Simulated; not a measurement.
# Single-point calculation, with input and output: Al₈As₈H

Al₈As₈H (defect cell, 17 atoms in the cell), computed with DFT, PBE, plane waves, PAW, spin-polarised.

The structure derives from a Materials Project entry. Figures and captions count atoms from 1; the log counts them from 0 in places.

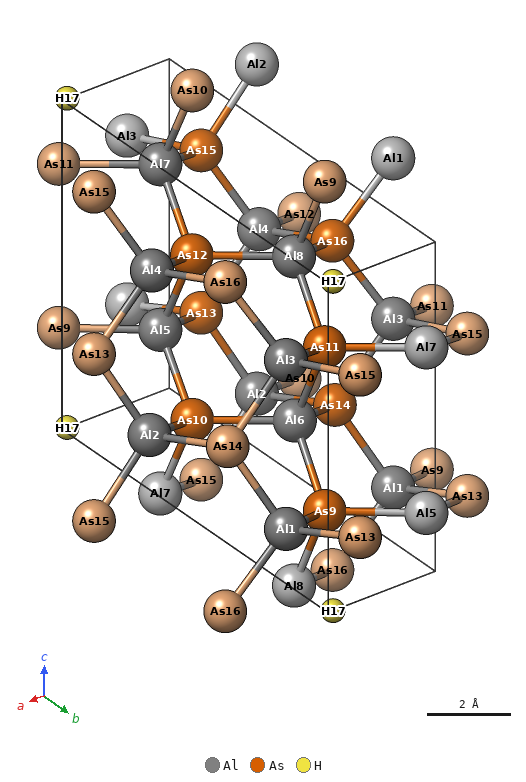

Fig. 1: The structure as given in the input (ball-and-stick view of the cell of the calculation, seen slightly off an axis; neighbours outside the cell are drawn fainter; atoms are numbered from 1 in the order of the input). An atom can appear more than once, as a periodic image.

## Input file
```yaml
crystal:
  lattice:
    - [0.0, 0.0, -6.6411715134]
    - [8.0833077205, 0.0, 0.0]
    - [-4.0416538602, -7.0003498325, 0.0]
  atoms:
    - { symbol: Al, position: [0.989438036, 0.8375204627, 0.1624795373], spin: 0.1 }
    - { symbol: Al, position: [0.989438036, 0.3249590745, 0.1624795373], spin: 0.1 }
    - { symbol: Al, position: [0.989438036, 0.8375204627, 0.6750409255], spin: 0.1 }
    - { symbol: Al, position: [0.988637801, 0.3333333333, 0.6666666667] }
    - { symbol: Al, position: [0.4950288781, 0.1657294161, 0.3314588323] }
    - { symbol: Al, position: [0.4832543362, 0.6666666667, 0.3333333333] }
    - { symbol: Al, position: [0.4950288781, 0.1657294161, 0.8342705839] }
    - { symbol: Al, position: [0.4950288781, 0.6685411677, 0.8342705839] }
    - { symbol: As, position: [0.6158426252, 0.8325062761, 0.1674937239], spin: 0.1 }
    - { symbol: As, position: [0.6158426252, 0.3349874478, 0.1674937239], spin: 0.1 }
    - { symbol: As, position: [0.6158426252, 0.8325062761, 0.6650125522], spin: 0.1 }
    - { symbol: As, position: [0.6159713876, 0.3333333333, 0.6666666667] }
    - { symbol: As, position: [0.1206515042, 0.1689803498, 0.3379606996], spin: 0.1 }
    - { symbol: As, position: [0.1091413446, 0.6666666667, 0.3333333333] }
    - { symbol: As, position: [0.1206515042, 0.1689803498, 0.8310196502], spin: 0.1 }
    - { symbol: As, position: [0.1206515042, 0.6620393004, 0.8310196502], spin: 0.1 }
    - { symbol: H, position: [0.9535405718, 0.0, 0.0], spin: 0.1 }
  host:
    lattice:
      - [4.0416538602, 0.0, 0.0]
      - [-2.0208269301, 3.5001749163, 0.0]
      - [0.0, 0.0, 6.6411715134]
    atoms:
      - { symbol: Al, position: [0.3333333333, 0.6666666667, 0.0006951204] }
      - { symbol: Al, position: [0.6666666667, 0.3333333333, 0.5006951204] }
      - { symbol: As, position: [0.3333333333, 0.6666666667, 0.3753048796] }
      - { symbol: As, position: [0.6666666667, 0.3333333333, 0.8753048796] }
basis:
  ecutwfc: 420
  xc_grid: 2
kpoints:
  mp_grid: { grid: [2, 2, 2], shift: [0.0, 0.0, 0.0] }
hamiltonian:
  xc: pbe
scf:
  occupations: { method: fermi_dirac, width: 0.025 }
output:
  forces: true
  eigenvalues: true
magnetization:
  spin_polarized: true
```

Run on 4 threads of Intel Xeon @ 2.50GHz (Skylake/Cascade Lake), 189 GiB of memory available, shared host.

Launched with:
```bash
dft run input.yaml --threads 4 --pin off --max-ram 10240MiB --backend cpu --events-out ev --progress --plain --runs-dir out
```

## Output
```
Engine: dft, x86_64-unknown-linux-gnu
Pseudopotentials: kind: paw
Pseudopotential: Al, paw, valence charge 3, recommended cutoff 420 eV (normal), Al.paw
Pseudopotential: As, paw, valence charge 15, recommended cutoff 420 eV (normal), As.paw
Pseudopotential: H, paw, valence charge 1, recommended cutoff 420 eV (normal), H.paw
Functional definition: PBE
  parameter kappa = 0.804
  parameter beta = 0.06672455060314922
  exchange = pbe_x(kappa = kappa, mu = beta*pi^2/3)
  correlation = pbe_c(beta = beta)
Crystal: 17 atoms, lattice volume = 375.797 Å³
Basis set: ecut = 420 eV, 7313 PW (Γ), exchange–correlation on 90×120×120 points (8 copies of the dense FFT grid, shifted against one another)
Bands: 90, of which v1, the nominal top of the filled ones, is band 73 counted from 1 (72 counted from 0)
Symmetry: 6 space group operations
Space group: P3m1 (ITA 156), of the structure as read, at distance tolerance 7.2e-5 Å
Magnetic group: BNS 156.49 (UNI 1279), of the structure as read, at distance tolerance 7.2e-5 Å
k-points: 4 of 8
Non-local potential: Al, projectors of the file, l = 0: 2, l = 1: 2, l = 2: 1
Non-local potential: As, projectors of the file, l = 0: 2, l = 1: 2, l = 2: 3, l = 3: 1
Non-local potential: H, projectors of the file, l = 0: 2, l = 1: 1
PAW form: soft (Blöchl's): semilocal exchange-correlation on the pseudo side does not see the compensation charge
PAW one-centre angular grid: Al, 110 points (default); XC on 64 Gauss nodes
PAW one-centre angular grid: As, 590 points (default); XC on 64 Gauss nodes
PAW one-centre angular grid: H, 110 points (default); XC on 64 Gauss nodes
Starting moments: Σ|m| = 1 μB on 10 of 17 sites
Initial wavefunctions: pseudopotential atomic-orbital guess
Functional: x = pbe(κ = 0.804, μ = 0.2195149727645171), c = pbe(β = 0.06672455060314922)
SCF iter   1: F=—  HF=-43171.953637 eV  |F-HF|=—  |Δ(HF+E_count)|=         —  Δρ=1.95e-2 (↑1.95e-2 ↓1.89e-2)  dr2=6.96e0  dr2_m=8.47e-2  M=0.481 μB ∫|m|=0.491 μB  β_m=0.30  ethr=3.10e-3  ⟨swp⟩=6.2  Hψ=2823  notcnv=0  defer=2
preconditioner: auto → Resta (q_TF=auto, 2.328 Å⁻¹)  ε∞=4.2  [insulator: Δε(μ)=0.076 eV  Ē_g=8.572 eV  σ=0.025 eV  W_gap=0.55  n_scr=70 (ndim 8)  ℏωp=15.4 eV  f_vac=0.000  D(μ)=4.99/eV (n_scr^D=20)  ε∞_Penn≈4.2]
spin=Collinear: Resta preconditioning applied to the charge; magnetization (m = ρ↑ − ρ↓) channel mixes plain (no charge-response kernel on spin).
SCF iter   2: F=—  HF=-43171.161063 eV  |F-HF|=—  |Δ(HF+E_count)|=   7.93e-1  Δρ=1.45e-2 (↑1.45e-2 ↓1.40e-2)  dr2=3.66e0  dr2_m=4.40e-2  M=0.501 μB ∫|m|=0.510 μB  β_m=0.30  ethr=3.10e-3  ⟨swp⟩=1.0  Hψ=832  notcnv=0  defer=20
SCF iter   3: F=—  HF=-43170.363987 eV  |F-HF|=—  |Δ(HF+E_count)|=   7.97e-1  Δρ=4.40e-3 (↑4.02e-3 ↓4.40e-3)  dr2=1.52e-1  dr2_m=2.24e-2  M=0.522 μB ∫|m|=0.530 μB  β_m=0.30  ethr=2.53e-3  ⟨swp⟩=2.0  Hψ=942  notcnv=0  defer=53
SCF iter   4: F=—  HF=-43170.370467 eV  |F-HF|=—  |Δ(HF+E_count)|=   6.48e-3  Δρ=2.65e-3 (↑2.08e-3 ↓2.65e-3)  dr2=3.29e-2  dr2_m=1.18e-2  M=0.528 μB ∫|m|=0.537 μB  β_m=0.30  ethr=1.05e-4  ⟨swp⟩=2.0  Hψ=1352  notcnv=0  defer=90
SCF iter   5: F=—  HF=-43170.391542 eV  |F-HF|=—  |Δ(HF+E_count)|=   2.11e-2  Δρ=1.63e-3 (↑1.37e-3 ↓1.63e-3)  dr2=5.86e-3  dr2_m=6.50e-3  M=0.537 μB ∫|m|=0.549 μB  β_m=0.30  ethr=2.27e-5  ⟨swp⟩=2.0  Hψ=891  notcnv=0  defer=90
SCF iter   6: F=—  HF=-43170.398003 eV  |F-HF|=—  |Δ(HF+E_count)|=   6.46e-3  Δρ=1.22e-3 (↑1.22e-3 ↓9.39e-4)  dr2=1.15e-3  dr2_m=3.74e-3  M=0.548 μB ∫|m|=0.562 μB  β_m=0.30  ethr=4.04e-6  ⟨swp⟩=2.0  Hψ=1260  notcnv=0  defer=90
SCF iter   7: F=—  HF=-43170.400033 eV  |F-HF|=—  |Δ(HF+E_count)|=   2.03e-3  Δρ=8.42e-4 (↑8.42e-4 ↓7.50e-4)  dr2=1.91e-4  dr2_m=2.13e-3  M=0.551 μB ∫|m|=0.568 μB  β_m=0.30  ethr=7.94e-7  ⟨swp⟩=2.0  Hψ=1236  notcnv=0  defer=90
Mixer restart at iter 7: flushing history
spin-set hold released at iteration 7 (site moments contracting): the magnetisation degrees of freedom join the quasi-Newton model from the next iteration; the mixer history was flushed
SCF iter   8: F=—  HF=-43170.401030 eV  |F-HF|=—  |Δ(HF+E_count)|=   9.97e-4  Δρ=6.77e-4 (↑6.77e-4 ↓5.77e-4)  dr2=1.49e-4  dr2_m=1.32e-3  M=0.561 μB ∫|m|=0.580 μB  β_m=0.65  ethr=1.32e-7  ⟨swp⟩=2.2  Hψ=1152  notcnv=0  defer=90
SCF iter   9: F=—  HF=-43170.403244 eV  |F-HF|=—  |Δ(HF+E_count)|=   2.21e-3  Δρ=2.35e-4 (↑2.35e-4 ↓1.77e-4)  dr2=7.59e-5  dr2_m=1.41e-4  M=0.594 μB ∫|m|=0.620 μB  β_m=0.78  ethr=1.03e-7  ⟨swp⟩=3.0  Hψ=1230  notcnv=0  defer=90
SCF iter  10: F=—  HF=-43170.403592 eV  |F-HF|=—  |Δ(HF+E_count)|=   3.48e-4  Δρ=9.43e-5 (↑9.43e-5 ↓7.72e-5)  dr2=1.50e-5  dr2_m=2.39e-5  M=0.605 μB ∫|m|=0.634 μB  β_m=0.84  ethr=5.24e-8  ⟨swp⟩=2.8  Hψ=1296  notcnv=0  defer=90
SCF iter  11: F=—  HF=-43170.403797 eV  |F-HF|=—  |Δ(HF+E_count)|=   2.05e-4  Δρ=4.82e-5 (↑4.82e-5 ↓1.82e-5)  dr2=1.42e-5  dr2_m=3.06e-6  M=0.615 μB ∫|m|=0.645 μB  β_m=0.77  ethr=1.04e-8  ⟨swp⟩=3.0  Hψ=1414  notcnv=0  defer=90
SCF iter  12: F=—  HF=-43170.403798 eV  |F-HF|=—  |Δ(HF+E_count)|=   1.23e-6  Δρ=9.70e-6 (↑9.70e-6 ↓4.43e-6)  dr2=6.66e-7  dr2_m=1.01e-7  M=0.615 μB ∫|m|=0.646 μB  β_m=0.88  ethr=9.76e-9  ⟨swp⟩=2.2  Hψ=895  notcnv=0  defer=90
SCF iter  13: F=—  HF=-43170.403798 eV  |F-HF|=—  |Δ(HF+E_count)|=   2.39e-7  Δρ=1.54e-6 (↑1.42e-6 ↓1.54e-6)  dr2=3.72e-8  dr2_m=3.08e-9  M=0.616 μB ∫|m|=0.646 μB  β_m=0.94  ethr=6.90e-11  ⟨swp⟩=9.2  Hψ=3285  notcnv=0
SCF iter  14: F=—  HF=-43170.403799 eV  |F-HF|=—  |Δ(HF+E_count)|=   3.93e-8  Δρ=7.21e-7 (↑7.21e-7 ↓4.78e-7)  dr2=6.56e-9  dr2_m=4.87e-10  M=0.615 μB ∫|m|=0.646 μB  β_m=0.78  ethr=2.57e-11  ⟨swp⟩=3.1  Hψ=1941  notcnv=0
SCF iter  15: F=-43170.403798 eV  HF=-43170.403798 eV  |F-HF|=5.82e-10  |Δ(HF+E_count)|=   1.23e-9  Δρ=2.25e-7 (↑2.25e-7 ↓1.64e-7)  dr2=5.75e-10  dr2_m=4.60e-11  M=0.615 μB ∫|m|=0.646 μB  ethr=4.53e-12  ⟨swp⟩=3.0  Hψ=1916  notcnv=0
SCF 1 converged in 15 iterations: F = -43170.403798 eV  dr2 = 5.75e-10
  greatest PAW one-centre occupation: 0.999 electrons in one spin orbital (limit 2), on the As atom at site 14 (counted from 0), in its partial waves of l = 2
```

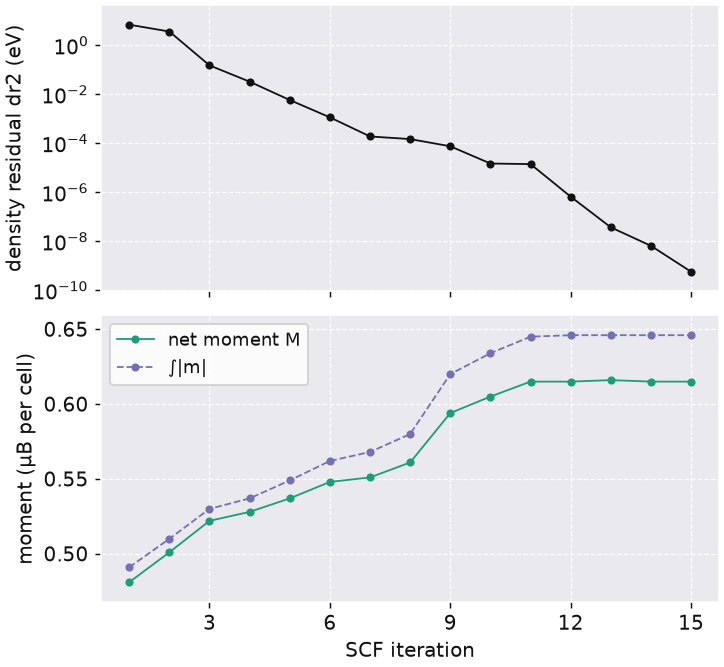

Fig. 2: Convergence of the self-consistent field: density residual dr2 and magnetic moment against the SCF iteration. The residual falls at every step. The net moment goes from 0.5 to 0.6 μB per cell.

```
SCF converged after 15 iterations
Magnetization: 0.6155 μB (72.8077 up, 72.1923 down)
Absolute magnetization: 0.6446 μB (∫|ρ↑−ρ↓|, with the PAW one-centre terms)
Spin contamination: 0.0171 ħ² per cell (⟨S²⟩ above its minimum at these occupations)
Per-site moments (μB) at R_I (Å): [(0.004627090275636164, 0.9435051772291372), (0.004627090275636307, 0.9435051772291372), (0.004627090275636177, 0.9435051772291372), (0.00921078650180521, 1.0157480674051982), (0.0037095228213737384, 1.0175969562549732), (0.0017582916641972492, 1.024332801668341), (0.003709522821373767, 1.0175969562549734), (0.003709522821373776, 1.017596956254973), (0.003021638466805394, 1.0175969562549734), (0.003021638466805578, 1.0175969562549732), (0.003021638466805431, 1.017596956254973), (0.010690643501099065, 1.020913397077624), (0.03092098223898783, 1.0157480674051982), (0.017051884477984423, 1.0248762738252941), (0.030920982238987847, 1.0157480674051986), (0.030920982238987826, 1.015748067405199), (0.22683033284671997, 0.9435051772291372)]
Free energy (F): -43170.403798 eV
Harris-Foulkes:  -43170.403798 eV  (|F-HF|=5.82e-10)
Internal energy: -43170.390894 eV  (E = F + TS)
E sigma→0 (E₀):  -43170.397346 eV
Entropy (-TS):   -0.012905 eV (-0.759 meV/atom)
Fermi energy:    6.178552 eV
--- Per-component energies (eV) ---
  E_band       = -2171.645464
  E_kinetic    = 1020.756095
  E_local      = -17085.391173  (includes V_loc(G=0)·N_el)
  E_nonlocal   = -5279.674631
  E_hartree    = 9113.434879
  E_xc         = -958.020148
  E_vxc        = -874.293064  (∫ρ·V_xc dr)
  E_paw        = -18424.605514  (= ΣΔE_a)
  E_vpaw       = 1820.088589  (= ΣTr[D̂ρ^β])
  E_aug_tail   = -0.000941  (compensation charges beyond the density's cutoff)
  E_ewald      = -11556.889460
  E_smearing   = -0.012905  (= −TS)
  E_closure    = -0.000000  (closes the sum)
  Σ components = -43170.403798   (vs F -43170.403798, Δ=0.00e0)
--- Forces (eV/Å), atoms counted from 1 ---
  atom   1  Al     0.08427852     0.04865823    -0.01113671
  atom   2  Al    -0.08427852     0.04865823    -0.01113671
  atom   3  Al     0.00000000    -0.09731645    -0.01113671
  atom   4  Al    -0.00000000     0.00000000    -0.04849057
  atom   5  Al     0.00000000    -0.01900347     0.02019305
  atom   6  Al     0.00000000    -0.00000000    -0.00864428
  atom   7  Al     0.01645749     0.00950173     0.02019305
  atom   8  Al    -0.01645749     0.00950173     0.02019305
  atom   9  As     0.01038351     0.00599492    -0.00615867
  atom  10  As    -0.01038351     0.00599492    -0.00615867
  atom  11  As     0.00000000    -0.01198984    -0.00615867
  atom  12  As    -0.00000000     0.00000000    -0.03176552
  atom  13  As     0.00000000    -0.00725007     0.01544852
  atom  14  As     0.00000000    -0.00000000     0.01571054
  atom  15  As     0.00627874     0.00362503     0.01544852
  atom  16  As    -0.00627874     0.00362503     0.01544852
  atom  17  H     -0.00000000     0.00000000     0.01814543
  max |Σ_I F_I| component: 5.84e-6 eV/Å
--- Band table (eV; the first three rows and the last of 8) ---
  k-point 0 ↑: bands = ["-28.3993", "-28.3985", "-28.3985", "-28.3939", "-28.3934", "-28.3934", "-28.3923", "-28.3923", "-28.3916", "-28.3714", "-28.3689", "-28.3687", "-28.3687", "-28.3652", "-28.3652", "-28.3610", "-28.3610", "-28.3605", "-28.3561", "-28.3561", "-28.3435", "-28.3431", "-28.3431", "-28.3376", "-28.3370", "-28.3370", "-28.3369", "-28.3369", "-28.3365", "-28.3292", "-28.3292", "-28.3283", "-28.3267", "-28.3261", "-28.3261", "-28.2436", "-28.2374", "-28.2374", "-28.2297", "-28.2297", "-5.7130", "-4.3959", "-4.3869", "-4.3869", "-4.2875", "-3.8435", "-3.8435", "-3.7584", "0.0001", "0.6203", "0.7405", "0.7405", "1.3123", "1.5287", "1.5287", "2.5704", "2.6400", "2.6400", "3.7854", "3.9170", "3.9170", "3.9365", "4.0962", "4.0962", "5.1385", "5.1385", "5.2161", "5.2246", "5.2534", "5.2534", "6.0155", "6.1198", "6.1198", "7.7927", "7.8917", "7.8917", "7.9214", "8.5026", "9.0789", "9.0789", "9.5621", "9.8815", "9.8815", "10.0251", "10.0251", "10.4862", "10.6155", "10.6155", "10.6830", "11.5892"]
  k-point 1 ↑: bands = ["-28.3991", "-28.3987", "-28.3985", "-28.3938", "-28.3935", "-28.3934", "-28.3924", "-28.3921", "-28.3918", "-28.3713", "-28.3688", "-28.3687", "-28.3686", "-28.3652", "-28.3652", "-28.3610", "-28.3608", "-28.3606", "-28.3561", "-28.3561", "-28.3434", "-28.3433", "-28.3431", "-28.3375", "-28.3372", "-28.3370", "-28.3369", "-28.3368", "-28.3366", "-28.3292", "-28.3289", "-28.3286", "-28.3265", "-28.3263", "-28.3261", "-28.2436", "-28.2374", "-28.2374", "-28.2297", "-28.2297", "-5.2541", "-5.1627", "-4.4342", "-4.4052", "-4.0672", "-3.9954", "-3.8088", "-3.7270", "0.3775", "0.9197", "1.0211", "1.0536", "1.5712", "1.8341", "2.3473", "2.7442", "2.7892", "2.8093", "2.8432", "2.8809", "3.3348", "3.3915", "3.9759", "4.1867", "4.3225", "4.3755", "4.3857", "4.4843", "5.2257", "5.3743", "5.5778", "5.7059", "6.0825", "8.4132", "8.5952", "8.8427", "9.1538", "9.3718", "9.6653", "10.2871", "10.5978", "10.6329", "10.7761", "10.8105", "10.8240", "10.9520", "11.0237", "11.0273", "11.0761", "11.0948"]
  k-point 2 ↑: bands = ["-28.3993", "-28.3985", "-28.3985", "-28.3940", "-28.3934", "-28.3934", "-28.3923", "-28.3923", "-28.3916", "-28.3713", "-28.3690", "-28.3687", "-28.3687", "-28.3652", "-28.3652", "-28.3610", "-28.3610", "-28.3605", "-28.3561", "-28.3561", "-28.3435", "-28.3431", "-28.3431", "-28.3376", "-28.3370", "-28.3370", "-28.3369", "-28.3369", "-28.3365", "-28.3292", "-28.3292", "-28.3283", "-28.3267", "-28.3261", "-28.3261", "-28.2436", "-28.2374", "-28.2374", "-28.2297", "-28.2297", "-5.1850", "-5.1371", "-4.1377", "-4.1377", "-4.1062", "-4.0851", "-4.0851", "-3.9570", "-0.0506", "0.6379", "0.6379", "0.6984", "0.7532", "0.7532", "2.3662", "2.6591", "3.9328", "4.3346", "4.3346", "4.4023", "4.4023", "4.4265", "4.4527", "4.4527", "4.4863", "4.4954", "4.4954", "4.5198", "5.2986", "5.5647", "5.5647", "5.6300", "5.6300", "7.9988", "7.9988", "8.0325", "8.0774", "8.0774", "8.5023", "8.5484", "8.9327", "9.2036", "9.2036", "9.2545", "9.2611", "9.2611", "10.5416", "10.5416", "10.6237", "10.6237"]
  k-point 3 ↓: bands = ["-28.3903", "-28.3899", "-28.3897", "-28.3842", "-28.3840", "-28.3838", "-28.3834", "-28.3832", "-28.3829", "-28.3693", "-28.3653", "-28.3652", "-28.3651", "-28.3630", "-28.3630", "-28.3581", "-28.3579", "-28.3577", "-28.3536", "-28.3536", "-28.3428", "-28.3426", "-28.3425", "-28.3366", "-28.3365", "-28.3364", "-28.3363", "-28.3362", "-28.3361", "-28.3285", "-28.3282", "-28.3279", "-28.3260", "-28.3258", "-28.3256", "-28.2411", "-28.2339", "-28.2339", "-28.2254", "-28.2254", "-4.7448", "-4.6938", "-4.6802", "-4.6117", "-4.1107", "-4.1059", "-4.0946", "-3.9855", "0.7731", "0.9956", "1.0309", "1.1240", "1.6234", "2.0339", "2.0537", "2.0924", "2.8776", "3.2921", "3.3082", "3.3634", "4.1010", "4.1435", "4.1860", "4.2402", "4.6056", "4.6253", "4.6888", "4.7016", "4.9051", "4.9162", "4.9453", "5.0968", "6.6349", "8.7157", "8.8040", "8.8335", "8.8851", "8.9476", "8.9590", "8.9680", "9.7351", "10.5089", "10.5824", "10.5928", "10.6730", "10.9071", "10.9154", "10.9892", "11.6408", "11.7640"]
```

## Results in brief

| quantity | value |
| --- | --- |
| outcome | converged |
| electrons treated | 145 |
| free energy | −43170.4038 eV |
| Fermi energy | 6.179 eV |
| gap on the k-point mesh | none (metallic) |
| net moment of the cell | 0.62 μB |
| integrated absolute moment | 0.64 μB |
| largest force (length of the vector) | 0.098 eV/Å |
| wall time | 15 s (CPU time 52 s) |
| peak memory | 1 GiB |

## Remarks

Settings chosen away from the usual ones: scf.occupations.method set to fermi_dirac (from gaussian); scf.occupations.width set to 0.025 (from 0.01); kpoints.mp_grid.grid set to [2, 2, 2] (from [3, 3, 3]). These settings are looser than, or depart from, a standard set-up, so the numbers are not reference values for this system.
